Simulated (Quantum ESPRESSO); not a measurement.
# SiC (Moissanite 3C): phonons by level of theory, part 2 of 2

Wanted: the same phonon run on SiC (Moissanite 3C) at several levels.

Quantum ESPRESSO 7.5; DFT LDA, scalar-relativistic, plane waves, PseudoDojo norm-conserving pseudopotentials.

So far. Step 11 (Zone-centre analysis, PBE, PseudoDojo NC): With PBE and PseudoDojo NC the highest optical mode lies at 777 cm⁻¹, -2.6 % from the first level, in a cell 3.8 % larger. Step 13 (The LO-TO splitting (0 0 1)): The field moves one mode, from 777 to 944 cm⁻¹; the others stay.

## (16) Zone-centre response, PBEsol, PseudoDojo NC (continued)

Born charge (rows field, columns displacement), before the sum rule (e), principal values of the symmetric part by kind of site:

| atom | atoms with these values | low | middle | high | mean |
| --- | --- | --- | --- | --- | --- |
| Si1 | 1 | 2.70 | 2.70 | 2.70 | 2.70 |
| C2 | 1 | -2.71 | -2.71 | -2.71 | -2.71 |

In full for C2:

```
-2.71  0.00  0.00
 0.00 -2.71  0.00
 0.00  0.00 -2.71
```

The acoustic modes at Γ come out as far as 5.8 cm⁻¹ from zero, where they should vanish, a small numerical error; the Born charges miss their sum rule by 0.0079 e, which is good.

## (17) Modes with the sum rule, PBEsol, PseudoDojo NC

dynmat.in

```
&input
   fildyn = 'g.dyn'
   asr = 'simple'
   fileig = 'dynmat.eig'
   lperm = .true.
/
```

Run with:

```console
$ dynmat.x -in dynmat.in > dynmat.out
```

Wall time 0.89 s (1 thread of Intel Xeon at 2.70GHz, shared host).

Read from the output:

| Item | Value |
| --- | --- |
| mean static dielectric constant | 10.38 |

Unit eigenvectors of the mass-weighted matrix after the sum rule; no LO-TO term. Modes at Γ, with each element's share of the kinetic energy:

| mode | frequency (cm⁻¹) | symmetry | Si % | C % |
| --- | --- | --- | --- | --- |
| 1 | 0.0 | acoustic | 70 | 30 |
| 2 | 0.0 | acoustic | 70 | 30 |
| 3 | 0.0 | acoustic | 70 | 30 |
| 4 | 788.7 | T2 | 30 | 70 |
| 5 | 788.7 | T2 | 30 | 70 |
| 6 | 788.7 | T2 | 30 | 70 |

With PBEsol and PseudoDojo NC the highest optical mode lies at 789 cm⁻¹, -1.2 % from the first level, in a cell 2.2 % larger.

## (18) Check by a frozen phonon, PBEsol, PseudoDojo NC

frozen.in

```
&control
   calculation = 'scf'
   prefix = 'x'
   outdir = './tmp'
   pseudo_dir = './pseudo'
   tprnfor = .true.
/
&system
   ibrav = 0
   nat = 2
   ntyp = 2
   ecutwfc = 82.0
   occupations = 'fixed'
   nbnd = 6
/
&electrons
   conv_thr = 1.0d-11
   mixing_beta = 0.7
   electron_maxstep = 100
/
ATOMIC_SPECIES
 Si     28.0850  Si.upf
 C      12.0110  C.upf
CELL_PARAMETERS angstrom
     0.000000000    2.178703939    2.178703939
     2.178703939    0.000000000    2.178703939
     2.178703939    2.178703939    0.000000000
ATOMIC_POSITIONS crystal
 Si     0.001472202  -0.001472202  -0.001472202
 C      0.246557586   0.253442414   0.253442414
K_POINTS automatic
 10 10 10 0 0 0
```

Run with:

```console
$ OMP_NUM_THREADS=1 mpirun -n 4 pw.x -nk 4 -in frozen.in > frozen.out
```

It took 12 s on 4 MPI ranks; 47 s of CPU time.

Read from the output:

```
gap on the k-mesh              : 1.139 eV
frequency from the forces      : 788.5 cm⁻¹
frequency from linear response : 788.7 cm⁻¹
```

The forces give 788.5 cm⁻¹ against 788.7 cm⁻¹ from linear response after the sum rule.

## (19) Modes along a direction of q (0 0 1)

dynmat.in

```
&input
   fildyn = 'g.dyn'
   asr = 'simple'
   fileig = 'dynmat.eig'
   q(1) = 0.0
   q(2) = 0.0
   q(3) = 1.0
/
```

Run with:

```console
$ dynmat.x -in dynmat.in > dynmat.out
```

The job ended after 0.71 s (1 thread).

Read from the output:

```
highest mode moved by the LO-TO term : 956.7 cm⁻¹
```

Zone-centre frequencies as printed; negative means imaginary. Modes:

| mode | frequency (cm⁻¹) |
| --- | --- |
| 1 | 0 |
| 2 | 0 |
| 3 | 0 |
| 4 | 788.7 |
| 5 | 788.7 |
| 6 | 956.7 |

The field moves one mode, from 789 to 957 cm⁻¹; the others stay.

## (20) The ladder

Simple sum rule. Levels:

| functional | potentials | ecutwfc (Ry) | k mesh | volume (Å³/atom) | pressure (GPa) | gap (eV) | optical mode 1 (cm⁻¹) | optical mode 2 (cm⁻¹) | optical mode 3 (cm⁻¹) | mean ε∞ | CPU time (s) |
| --- | --- | --- | --- | --- | --- | --- | --- | --- | --- | --- | --- |
| LDA | PseudoDojo norm-conserving | 82 | 10x10x10 | 10.12 | -0.07 | 1.31 | 798.1 | 798.1 | 798.1 | 6.908 | 274 |
| PBE | PseudoDojo norm-conserving | 82 | 10x10x10 | 10.5 | -0.07 | 1.376 | 777 | 777 | 777 | 6.992 | 252.2 |
| PBEsol | PseudoDojo norm-conserving | 82 | 10x10x10 | 10.34 | -0.07 | 1.24 | 788.7 | 788.7 | 788.7 | 7.058 | 216.6 |

## (21) Outcome

- space group after relaxation: F-43m
- volume per atom: 10.1 Å³
- gap on the k-mesh: 1.31 eV
- highest optical zone-centre mode (no LO-TO term): 798.1 cm⁻¹
- highest mode moved by the LO-TO term: 973.4 cm⁻¹
- mean high-frequency dielectric constant: 6.91
- largest Born charge in size (third of the trace): 2.73 e
- mean static dielectric constant: 10.3
- imaginary optical modes at the zone centre, first level (no q mesh in this session): none
- highest listed optical mode, LDA with PseudoDojo NC: 798.1 cm⁻¹
- highest listed optical mode, PBE with PseudoDojo NC: 777.0 cm⁻¹
- highest listed optical mode, PBEsol with PseudoDojo NC: 788.7 cm⁻¹

In words: Counted from their means, the levels span 3.7 % in volume and 2.7 % in the highest listed mode. Levels with a larger cell give a softer mode. At the LDA level the optical modes of SiC (Moissanite 3C) at the zone centre (no LO-TO term) lie at 798 cm⁻¹. Along the directions run, the highest mode that the macroscopic field moves lies at 973 cm⁻¹. Lattice motion raises the mean dielectric constant from 6.908 to 10.27. The Lyddane-Sachs-Teller relation holds: (ωLO/ωTO)² is 1.49 and ε₀/ε∞ is 1.49. These are harmonic frequencies at zero temperature: anharmonic shifts and linewidths and thermal expansion are left out.

Computed beside measured:

| quantity | measured | LDA PseudoDojo norm-conserving, Quantum ESPRESSO | PBE PseudoDojo norm-conserving, Quantum ESPRESSO | PBEsol PseudoDojo norm-conserving, Quantum ESPRESSO |
| --- | --- | --- | --- | --- |
| lattice constant a (Å) | 4.357 | 4.326 (-0.7 %) | 4.380 (+0.5 %) | 4.357 (+0.0 %) |
| ε∞ (mean of the tensor) | 6.49 | 6.91 (+6.4 %) | 6.99 (+7.7 %) | 7.06 (+8.7 %) |
| infrared mode, TO at Gamma (cm⁻¹) | 797.5 | 798 (+0.1 %) | 777 (-2.6 %) | 789 (-1.1 %) |

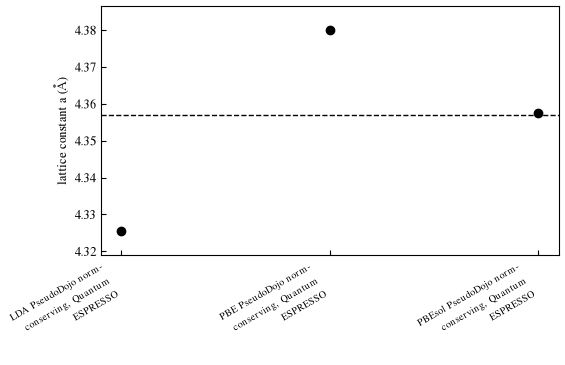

The lattice constant a by level; the dashed line is the measured value.

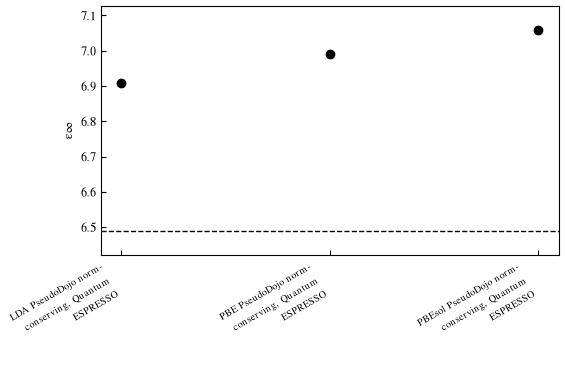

The ε∞ by level; the dashed line is the measured value.

Measured values from arxiv:1210.3244 (2012), arxiv:astro-ph/9903031 (1999) and arxiv:0803.1210 (2008).

Verdict: The lattice constant a is off by -0.7 % at LDA PseudoDojo norm-conserving, Quantum ESPRESSO: fair agreement. Of the levels listed, nearest comes PBEsol PseudoDojo norm-conserving, Quantum ESPRESSO (+0.0 %). The ε∞ is off by +6.4 % at LDA PseudoDojo norm-conserving, Quantum ESPRESSO: good agreement. The infrared mode is off by +0.1 % at LDA PseudoDojo norm-conserving, Quantum ESPRESSO: good agreement. The grades are ours: good and fair within 0.7 and 1.5 % for the lattice constant a, 7 and 18 % for the ε∞ and 3 and 7 % for the infrared mode. For lattice constants and infrared mode the calculation has a static lattice, without zero-point motion or thermal expansion (measured at up to 292 K).

[Host names and launcher messages were left out of these logs when they were recorded.]

[Logs are printed without paths, hosts, clocks, repeated set-up lines and the standing remarks that a program may print on its own settings, such as how far it seeks lower states.]

[Hosts, paths, dates, database ids (printed as entryN), source tags and the programs' standing remarks are cut or masked in the printed files.]
